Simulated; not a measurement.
# Germanium: band edges against volume

How do the gap and the masses of Germanium follow its volume? The cell was relaxed beforehand at this level; its volume lies 0.7 % over that of the starting entry.

Method: DFT r2SCAN, spin-orbit coupling, plane waves, PAW; PAW set soft_1.

## 1. The structure

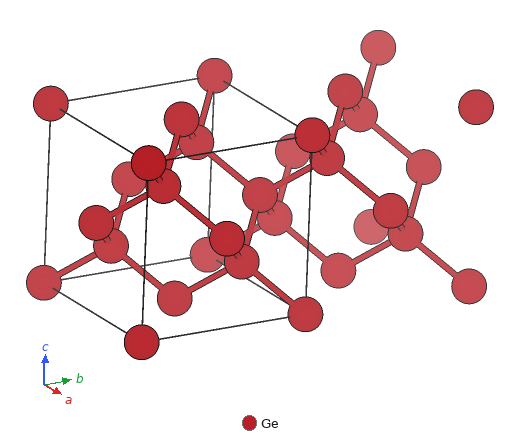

The cell as given, slightly off an axis (germanium red). 1×2×1 cells are drawn. This picture shows the conventional cell, with its axes. Bonds to atoms that aren't drawn are left out. Some periodic images of atoms are drawn too.

Structure file:

```cif
data_structure
_symmetry_space_group_name_H-M 'P 1'
_symmetry_Int_Tables_number 1
_cell_length_a 4.0102
_cell_length_b 4.0102
_cell_length_c 4.0102
_cell_angle_alpha 60.000
_cell_angle_beta 60.000
_cell_angle_gamma 60.000
_cell_volume 45.60
loop_
_atom_site_label
_atom_site_type_symbol
_atom_site_fract_x
_atom_site_fract_y
_atom_site_fract_z
_atom_site_occupancy
Ge1 Ge 0.50000 0.50000 0.50000 1
Ge2 Ge 0.75000 0.75000 0.75000 1
```

## 2. Tight relaxation

The runs that follow take small differences, which need a base closer to rest than an ordinary relaxation gives.

Input file input.yaml:

```yaml
crystal:
  lattice:
    - [0.0, 2.8356555598, 2.8356555598]
    - [2.8356555598, 0.0, 2.8356555598]
    - [2.8356555598, 2.8356555598, 0.0]
  atoms:
    - { symbol: Ge, position: [0.5, 0.5, 0.5] }
    - { symbol: Ge, position: [0.75, 0.75, 0.75] }
kpoints:
  mp_grid: { grid: [8, 8, 8] }
hamiltonian:
  xc: r2scan
  pseudopotentials: { kind: paw_fr, paw: { folder: soft_1 } }
scf:
  occupations: { method: fixed }
output:
  forces: true
  stress: true
  eigenvalues: true
magnetization:
  noncollinear: true
  spin_orbit: true
relax:
  adjacent_minimum: "off"
  f_tol: 0.001
  max_steps: 60
  cell: { stress_tol: 0.01 }
```

Started as:

```bash
$ dft run input.yaml --threads 4 --pin off --max-ram 9216MiB --backend cpu --events-out ev --progress --plain --runs-dir out
```

Numbers of over 12 decimals in the logs are rounded to 6 here.

Log:

```text
Engine: dft, x86_64-unknown-linux-gnu
Pseudopotentials: kind: paw_fr
Pseudopotential: Ge, paw, valence charge 14, recommended cutoff 500 eV (meta_gga), soft_1/Ge.paw
Functional definition: r2SCAN
  parameter k0 = 0.174
  parameter k1 = 0.065
  parameter a1 = 4.9479
  exchange = r2scan_x(k0 = k0, k1 = k1, a1 = a1)
  correlation = r2scan_c
[...]
F+E_penalty+E_count = -8600.35676706 eV   max|allowed force component| = 1.156e-18 eV/Å   (the final SCF, on the basis selected at the relaxed cell)
  cell:  # Å, volume = 45.6027 Å³
    - [0.0, 2.8356555598, 2.8356555598]
    - [2.8356555598, 0.0, 2.8356555598]
    - [2.8356555598, 2.8356555598, 0.0]
  atoms:
    - { symbol: Ge, position: [0.500000, 0.500000, 0.500000] }
    - { symbol: Ge, position: [0.75, 0.75, 0.75] }
[key lines of the parts left out:]
SCF converged after 6 iterations
Magnetization: |M| = 0.0000 μB,  M = (+0.0000, +0.0000, +0.0000) μB
Free energy (F): -8600.356767 eV
Fermi energy:    8.346017 eV
P = ⅓ Tr σ = 0.0019 GPa (0.019 kbar)
```

The job ended after 42 s (4 threads of Intel Xeon at 2.50GHz (Skylake/Cascade Lake), shared host; peak memory 0.68 GiB; 70 s of CPU time).

Little changed from the start: no atom moved by 0.005 Å and no cell edge by 0.1 %.

This step gave:

```yaml
free_energy: -8600.3568 eV
pressure: 0.001873 GPa
energy_per_atom: -4300.1784 eV
volume_per_atom: 22.80 Å³/atom
vbm_k: 0, 0, 0
cbm_k: 0, 0, 0
gap_on_the_ground_state_mesh: 0.2814 eV
direct_gap_on_the_ground_state_mesh: 0.2814 eV
```

## 3. Cell, V/V0 = 1

A self-consistent run at this geometry gives its density, potential and energy.

The unstrained member of the series.

input.yaml: that of step 2 with these lines changed.

```diff
@@ -14,3 +14,3 @@
 scf:
-  occupations: { method: fixed }
+  occupations: { method: gaussian, width: 0.02 }
 output:
@@ -22,6 +22 @@
   spin_orbit: true
-relax:
-  adjacent_minimum: "off"
-  f_tol: 0.001
-  max_steps: 60
-  cell: { stress_tol: 0.01 }
```

Log:

```text
[...]
Crystal: 2 atoms, lattice volume = 45.603 Å³
Basis set: ecut = 500 eV, 1139 PW (Γ), exchange–correlation on 120×120×120 points (64 copies of the dense FFT grid, shifted against one another)
Bands: 36, of which v1, the nominal top of the filled ones, is band 28 counted from 1 (27 counted from 0)
[...]
k-point 0: bands = [... 24 lower, 8.3460, 8.3460, 8.3460, 8.3460, 8.6273, 8.6273, 10.8360, 10.8360, ... 4 higher]
  k-point 1: bands = [... 24 lower, 7.8090, 7.8090, 7.9951, 7.9951, 9.5470, 9.5470, 11.3729, 11.3729, ... 4 higher]
  k-point 2: bands = [... 24 lower, 7.2375, 7.2375, 7.4202, 7.4202, 9.1835, 9.1835, 12.0461, 12.0461, ... 4 higher]
  k-point 28: bands = [... 24 lower, 4.1961, 4.1961, 4.2702, 4.2702, 12.8524, 12.8524, 12.9853, 12.9853, ... 4 higher]
[key lines of the parts left out:]
SCF converged after 6 iterations
Magnetization: |M| = 0.0000 μB,  M = (+0.0000, +0.0000, +0.0000) μB
Free energy (F): -8600.356767 eV
Fermi energy:    8.487133 eV
P = ⅓ Tr σ = 0.0018 GPa (0.018 kbar)
```

Run time: 21 s. Hardware: 4 threads; peak memory 0.64 GiB.

The pressure is 0.00 GPa.

The run ends at a pressure of 0.00 GPa.

## 4. Band edges, V/V0 = 1

The curvature is taken from levels at small steps around each extremum, in 13 directions and at two step lengths.

input.yaml, the sections that differ from step 3:

```yaml
scf:
  occupations: { method: gaussian, width: 0.01 }
  n_extra_bands: 16
output:
  eigenvalues: true
  eigenstates:
    kpoints:
      - [0.0, 0.0, 0.0]
      - [0.0, 0.003610469, 0.003610469]
      - [0.003610469, 0.0, 0.003610469]
      - [0.003610469, 0.003610469, 0.0]
      - [0.002552987, 0.002552987, 0.005105974]
      - [-0.002552987, 0.002552987, 0.0]
      - [0.002552987, 0.005105974, 0.002552987]
      - [-0.002552987, 0.0, 0.002552987]
      [... 204 more points cut here ...]
checkpoint:
  read: start.run
  write: ck
  compress: false
  write_wavefunctions: false
  write_every: 100000
# crystal, kpoints, hamiltonian, magnetization: as in step 3
```

Log:

```text
[...]
Crystal: 2 atoms, lattice volume = 45.603 Å³
Basis set: ecut = 500 eV, 1139 PW (Γ), exchange–correlation on 120×120×120 points (64 copies of the dense FFT grid, shifted against one another)
Bands: 44, of which v1, the nominal top of the filled ones, is band 28 counted from 1 (27 counted from 0)
Symmetry: 48 space group operations + 48 with time reversal
[...]
k-point 0: bands = [... 24 lower, 8.3460, 8.3460, 8.3460, 8.3460, 8.6274, 8.6274, 10.8360, 10.8360, ... 12 higher]
  k-point 1: bands = [... 24 lower, 7.8090, 7.8090, 7.9951, 7.9951, 9.5471, 9.5471, 11.3729, 11.3729, ... 12 higher]
  k-point 2: bands = [... 24 lower, 7.2375, 7.2375, 7.4202, 7.4202, 9.1835, 9.1835, 12.0461, 12.0461, ... 12 higher]
  k-point 28: bands = [... 24 lower, 4.1961, 4.1961, 4.2702, 4.2702, 12.8525, 12.8525, 12.9854, 12.9854, ... 12 higher]
[key lines of the parts left out:]
SCF converged after 2 iterations
Magnetization: |M| = 0.0000 μB,  M = (+0.0000, +0.0000, +0.0000) μB
Free energy (F): -8600.356767 eV
Fermi energy:    8.486799 eV
```

Elapsed: 68 s, on 4 threads; peak memory 0.86 GiB.

Principal masses from central differences at 0.008 and 0.03 1/Å; none where several bands meet, where no mass tensor could be fitted or where the gap at the point is too small for a parabola. Band extrema:

```tsv
band	point	k1	k2	k3	valleys in the zone	degeneracy	E - E_VBM (eV)	direct gap there (eV)	m1 (m_e)	m2 (m_e)	m3 (m_e)	DOS mass of one valley (m_e)	conductivity mass (m_e)	non-parabolicity (1/eV)
conduction	Γ	0	0	0	1	2	0.2814	0.2814	0.0162	0.0162	0.0162	0.0162	0.0162	3
conduction	L	0	0	-0.5	4	2	0.3479	1.824	0.0793	0.0793	1.66	0.218	0.116	0.5
conduction	Γ-X 0.80	0	0.4017	0.4017	6	2	0.6955	3.809	0.185	0.185	0.907	0.315	0.252	-
valence	Γ	0	0	0	1	4	0	0.2814	-	-	-	-	-	-
```

The gap is 0.281 eV.

## 5. Cell, V/V0 = 0.98

The volume is imposed; shape and ions relax where symmetry leaves them free.

The cell differs from the one that the last finished run ended in (a 4.010 → 3.983 Å, b 4.010 → 3.983 Å, c 4.010 → 3.983 Å).

input.yaml, the sections that differ from step 4:

```yaml
crystal:
  lattice:
    - [0.0, 2.816623741, 2.816623741]
    - [2.816623741, 0.0, 2.816623741]
    - [2.816623741, 2.816623741, 0.0]
  atoms:
    - { symbol: Ge, position: [0.5, 0.5, 0.5] }
    - { symbol: Ge, position: [0.75, 0.75, 0.75] }
scf:
  occupations: { method: gaussian, width: 0.02 }
output:
  forces: true
  stress: true
  eigenvalues: true
# kpoints, hamiltonian, magnetization: as in step 4
# checkpoint: removed
```

Log:

```text
[...]
Crystal: 2 atoms, lattice volume = 44.691 Å³
Basis set: ecut = 500 eV, 1139 PW (Γ), exchange–correlation on 120×120×120 points (64 copies of the dense FFT grid, shifted against one another)
Bands: 36, of which v1, the nominal top of the filled ones, is band 28 counted from 1 (27 counted from 0)
[...]
k-point 0: bands = [... 24 lower, 8.6172, 8.6172, 8.6172, 8.6172, 9.0950, 9.0950, 11.1133, 11.1133, ... 4 higher]
  k-point 1: bands = [... 24 lower, 8.0688, 8.0688, 8.2566, 8.2566, 9.9197, 9.9197, 11.6620, 11.6620, ... 4 higher]
  k-point 2: bands = [... 24 lower, 7.4842, 7.4842, 7.6689, 7.6689, 9.5295, 9.5295, 12.3425, 12.3425, ... 4 higher]
  k-point 28: bands = [... 24 lower, 4.3664, 4.3664, 4.4412, 4.4412, 13.2069, 13.2069, 13.3404, 13.3404, ... 4 higher]
[key lines of the parts left out:]
SCF converged after 6 iterations
Magnetization: |M| = 0.0000 μB,  M = (+0.0000, +0.0000, +0.0000) μB
Free energy (F): -8600.352492 eV
Fermi energy:    8.824614 eV
P = ⅓ Tr σ = 1.5296 GPa (15.296 kbar)
```

Run time: 19 s. Hardware: 4 threads; peak memory 0.63 GiB; 31 s of CPU time.

The pressure is 1.53 GPa.

The run ends at a pressure of 1.53 GPa.

## 6. Band edges, V/V0 = 0.98

input.yaml, the sections that differ from step 5:

```yaml
scf:
  occupations: { method: gaussian, width: 0.01 }
  n_extra_bands: 16
output:
  eigenvalues: true
  eigenstates:
    kpoints:
      - [0.0, 0.0, 0.0]
      - [0.0, 0.003586237, 0.003586237]
      - [0.003586237, 0.0, 0.003586237]
      - [0.003586237, 0.003586237, 0.0]
      - [0.002535852, 0.002535852, 0.005071705]
      - [-0.002535852, 0.002535852, 0.0]
      - [0.002535852, 0.005071705, 0.002535852]
      - [-0.002535852, 0.0, 0.002535852]
      [... 204 more points cut here ...]
checkpoint:
  read: start.run
  write: ck
  compress: false
  write_wavefunctions: false
  write_every: 100000
# crystal, kpoints, hamiltonian, magnetization: as in step 5
```

Log:

```text
[...]
Crystal: 2 atoms, lattice volume = 44.691 Å³
Basis set: ecut = 500 eV, 1139 PW (Γ), exchange–correlation on 120×120×120 points (64 copies of the dense FFT grid, shifted against one another)
Bands: 44, of which v1, the nominal top of the filled ones, is band 28 counted from 1 (27 counted from 0)
Symmetry: 48 space group operations + 48 with time reversal
[...]
k-point 0: bands = [... 24 lower, 8.6173, 8.6173, 8.6173, 8.6173, 9.0950, 9.0950, 11.1133, 11.1133, ... 12 higher]
  k-point 1: bands = [... 24 lower, 8.0688, 8.0688, 8.2566, 8.2566, 9.9197, 9.9197, 11.6620, 11.6620, ... 12 higher]
  k-point 2: bands = [... 24 lower, 7.4842, 7.4842, 7.6689, 7.6689, 9.5295, 9.5295, 12.3425, 12.3425, ... 12 higher]
  k-point 28: bands = [... 24 lower, 4.3664, 4.3664, 4.4412, 4.4412, 13.2069, 13.2069, 13.3404, 13.3404, ... 12 higher]
[key lines of the parts left out:]
SCF converged after 2 iterations
Magnetization: |M| = 0.0000 μB,  M = (+0.0000, +0.0000, +0.0000) μB
Free energy (F): -8600.352492 eV
Fermi energy:    8.824874 eV
```

Wall time 63 s (4 threads); peak memory 0.86 GiB; 3.3 min of CPU time.

Principal masses from central differences at 0.008 and 0.03 1/Å; none where several bands meet, where no mass tensor could be fitted or where the gap at the point is too small for a parabola. Band extrema:

```tsv
band	point	k1	k2	k3	valleys in the zone	degeneracy	E - E_VBM (eV)	direct gap there (eV)	m1 (m_e)	m2 (m_e)	m3 (m_e)	DOS mass of one valley (m_e)	conductivity mass (m_e)	non-parabolicity (1/eV)
conduction	Γ	0	0	0	1	2	0.4778	0.4778	0.025	0.025	0.025	0.025	0.025	2
conduction	L	0	0.5	0	4	2	0.4154	1.924	0.0813	0.0813	1.67	0.223	0.119	0.49
conduction	Γ-X 0.81	0	0.4028	0.4028	6	2	0.6685	3.857	0.184	0.184	0.906	0.313	0.251	-
valence	Γ	0	0	0	1	4	0	0.4778	-	-	-	-	-	-
```

The gap is 0.415 eV, +134 meV against the first member of the series.

## 7. Cell, V/V0 = 1.02

The cell differs from the one that the last finished run ended in (a 3.983 → 4.037 Å, b 3.983 → 4.037 Å, c 3.983 → 4.037 Å).

input.yaml, the sections that differ from step 6:

```yaml
crystal:
  lattice:
    - [0.0, 2.854435283, 2.854435283]
    - [2.854435283, 0.0, 2.854435283]
    - [2.854435283, 2.854435283, 0.0]
  atoms:
    - { symbol: Ge, position: [0.5, 0.5, 0.5] }
    - { symbol: Ge, position: [0.75, 0.75, 0.75] }
scf:
  occupations: { method: gaussian, width: 0.02 }
output:
  forces: true
  stress: true
  eigenvalues: true
# kpoints, hamiltonian, magnetization: as in step 6
# checkpoint: removed
```

Log:

```text
[...]
Crystal: 2 atoms, lattice volume = 46.515 Å³
Basis set: ecut = 500 eV, 1243 PW (Γ), exchange–correlation on 120×120×120 points (64 copies of the dense FFT grid, shifted against one another)
Bands: 36, of which v1, the nominal top of the filled ones, is band 28 counted from 1 (27 counted from 0)
[...]
k-point 0: bands = [... 24 lower, 8.0858, 8.0858, 8.0858, 8.0858, 8.1773, 8.1773, 10.5692, 10.5692, ... 4 higher]
  k-point 1: bands = [... 24 lower, 7.5598, 7.5598, 7.7442, 7.7442, 9.1893, 9.1893, 11.0947, 11.0947, ... 4 higher]
  k-point 2: bands = [... 24 lower, 7.0009, 7.0009, 7.1817, 7.1817, 8.8513, 8.8513, 11.7607, 11.7607, ... 4 higher]
  k-point 28: bands = [... 24 lower, 4.0325, 4.0325, 4.1060, 4.1060, 12.5100, 12.5100, 12.6428, 12.6428, ... 4 higher]
[key lines of the parts left out:]
SCF converged after 8 iterations
Magnetization: |M| = 0.0000 μB,  M = (+0.0000, +0.0000, +0.0000) μB
Free energy (F): -8600.352828 eV
Fermi energy:    8.132955 eV
P = ⅓ Tr σ = -1.3595 GPa (-13.595 kbar)
```

It took 22 s on 4 threads; peak memory 0.65 GiB.

The pressure is -1.36 GPa.

The run ends at a pressure of -1.36 GPa.

## 8. Band edges, V/V0 = 1.02

input.yaml, the sections that differ from step 7:

```yaml
scf:
  occupations: { method: gaussian, width: 0.01 }
  n_extra_bands: 16
output:
  eigenvalues: true
  eigenstates:
    kpoints:
      - [0.0, 0.0, 0.0]
      - [0.0, 0.00363438, 0.00363438]
      - [0.00363438, 0.0, 0.00363438]
      - [0.00363438, 0.00363438, 0.0]
      - [0.002569895, 0.002569895, 0.005139789]
      - [-0.002569895, 0.002569895, 0.0]
      - [0.002569895, 0.005139789, 0.002569895]
      - [-0.002569895, 0.0, 0.002569895]
      [... 204 more points cut here ...]
checkpoint:
  read: start.run
  write: ck
  compress: false
  write_wavefunctions: false
  write_every: 100000
# crystal, kpoints, hamiltonian, magnetization: as in step 7
```

Log:

```text
[...]
Crystal: 2 atoms, lattice volume = 46.515 Å³
Basis set: ecut = 500 eV, 1243 PW (Γ), exchange–correlation on 120×120×120 points (64 copies of the dense FFT grid, shifted against one another)
Bands: 44, of which v1, the nominal top of the filled ones, is band 28 counted from 1 (27 counted from 0)
Symmetry: 48 space group operations + 48 with time reversal
[...]
k-point 0: bands = [... 24 lower, 8.0858, 8.0858, 8.0858, 8.0858, 8.1773, 8.1773, 10.5691, 10.5691, ... 12 higher]
  k-point 1: bands = [... 24 lower, 7.5598, 7.5598, 7.7442, 7.7442, 9.1893, 9.1893, 11.0947, 11.0947, ... 12 higher]
  k-point 2: bands = [... 24 lower, 7.0009, 7.0009, 7.1817, 7.1817, 8.8513, 8.8513, 11.7606, 11.7606, ... 12 higher]
  k-point 28: bands = [... 24 lower, 4.0325, 4.0325, 4.1060, 4.1060, 12.5100, 12.5100, 12.6428, 12.6428, ... 12 higher]
[key lines of the parts left out:]
SCF converged after 2 iterations
Magnetization: |M| = 0.0000 μB,  M = (+0.0000, +0.0000, +0.0000) μB
Free energy (F): -8600.352828 eV
Fermi energy:    8.131918 eV
```

The job ended after 68 s (4 threads; peak memory 0.89 GiB).

Principal masses from central differences at 0.008 and 0.03 1/Å; none where several bands meet, where no mass tensor could be fitted or where the gap at the point is too small for a parabola. Band extrema:

```tsv
band	point	k1	k2	k3	valleys in the zone	degeneracy	E - E_VBM (eV)	direct gap there (eV)	m1 (m_e)	m2 (m_e)	m3 (m_e)	DOS mass of one valley (m_e)	conductivity mass (m_e)	non-parabolicity (1/eV)
conduction	Γ	0	0	0	1	2	0.0915	0.0915	-	-	-	-	-	-
conduction	L	0	0.5	0	4	2	0.2832	1.727	0.0773	0.0773	1.65	0.214	0.113	0.53
conduction	Γ-X 0.80	0	0.402	0.402	6	2	0.7206	3.766	0.187	0.187	0.908	0.317	0.254	-
valence	Γ	0	0	0	1	4	0	0.0915	-	-	-	-	-	-
```

The gap is 0.091 eV, -190 meV against the first member of the series.

## 9. Cell, V/V0 = 0.96

The cell differs from the one that the last finished run ended in (a 4.037 → 3.956 Å, b 4.037 → 3.956 Å, c 4.037 → 3.956 Å).

input.yaml, the sections that differ from step 8:

```yaml
crystal:
  lattice:
    - [0.0, 2.7973311921, 2.7973311921]
    - [2.7973311921, 0.0, 2.7973311921]
    - [2.7973311921, 2.7973311921, 0.0]
  atoms:
    - { symbol: Ge, position: [0.5, 0.5, 0.5] }
    - { symbol: Ge, position: [0.75, 0.75, 0.75] }
scf:
  occupations: { method: gaussian, width: 0.02 }
output:
  forces: true
  stress: true
  eigenvalues: true
# kpoints, hamiltonian, magnetization: as in step 8
# checkpoint: removed
```

Log:

```text
[...]
Crystal: 2 atoms, lattice volume = 43.779 Å³
Basis set: ecut = 500 eV, 1139 PW (Γ), exchange–correlation on 120×120×120 points (64 copies of the dense FFT grid, shifted against one another)
Bands: 36, of which v1, the nominal top of the filled ones, is band 28 counted from 1 (27 counted from 0)
[...]
k-point 1: bands = [... 24 lower, 8.3397, 8.3397, 8.5293, 8.5293, 10.3074, 10.3074, 11.9625, 11.9625, ... 4 higher]
  k-point 2: bands = [... 24 lower, 7.7415, 7.7415, 7.9283, 7.9283, 9.8897, 9.8897, 12.6505, 12.6505, ... 4 higher]
  k-point 28: bands = [... 24 lower, 4.5439, 4.5439, 4.6194, 4.6194, 13.5738, 13.5738, 13.7085, 13.7085, ... 4 higher]
[key lines of the parts left out:]
SCF converged after 6 iterations
Magnetization: |M| = 0.0000 μB,  M = (+0.0000, +0.0000, +0.0000) μB
Free energy (F): -8600.339000 eV
Fermi energy:    9.142833 eV
P = ⅓ Tr σ = 3.2433 GPa (32.433 kbar)
```

Elapsed: 20 s, on 4 threads; peak memory 0.63 GiB.

The pressure is 3.24 GPa.

The run ends at a pressure of 3.24 GPa.

(Part 1 of 3 ends here.)

[Launcher and loader lines and one remark on files are left out of these logs.]

[Logs are printed without paths, hosts, clocks, repeated set-up lines and the standing remarks that a program may print on its own settings, such as how far it seeks lower states.]

[Hosts, paths, dates, database ids (printed as entryN), source tags and the programs' standing remarks are cut or masked in the printed files.]
